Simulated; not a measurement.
# SrCl₂: phonon dispersion

SrCl₂, cubic, space group Fm3̄m (No. 225); a = 7.041 Å. The plot shows phonons computed with PBE by density-functional perturbation theory on 3 × 3 × 3 wavevectors (a plane-wave cutoff of 420 eV and 9 × 9 × 9 k-points), at the computed lattice constants.

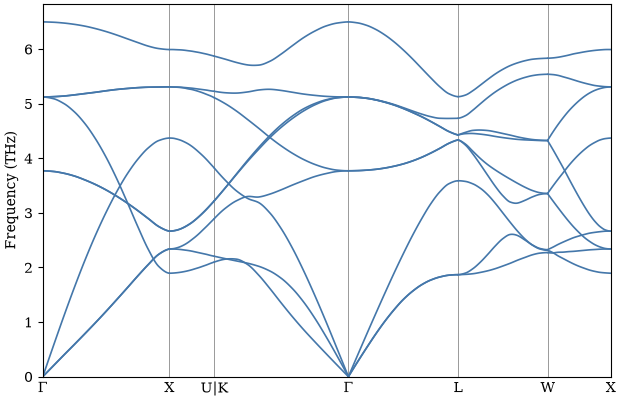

The primitive cell holds three atoms, which makes nine branches: three acoustic ones and six optical ones. On the lines shown the spectrum ends at 6.50 THz, at Γ. Along Γ–L, for example, the two lowest branches coincide: they are the transverse acoustic pair, which reaches 1.87 THz at L. The slopes of the acoustic branches next to Γ give speeds of sound towards X of 1.7 km/s for the two transverse waves and 4.7 km/s for the longitudinal one. Close to Γ the long-range electric field of the longitudinal optical vibrations matters: towards X the highest mode starts at 6.50 THz, while without that field no zone-centre mode would lie above 5.12 THz.

The run (DFPT phonons, PBE, SrCl2, 3 atoms, k-mesh 9×9×9, cutoff 420 eV, q-mesh 3×3×3) took 4.6 min on 2 threads of Intel Xeon Platinum 8375C at 2.90GHz (Ice Lake), shared host.
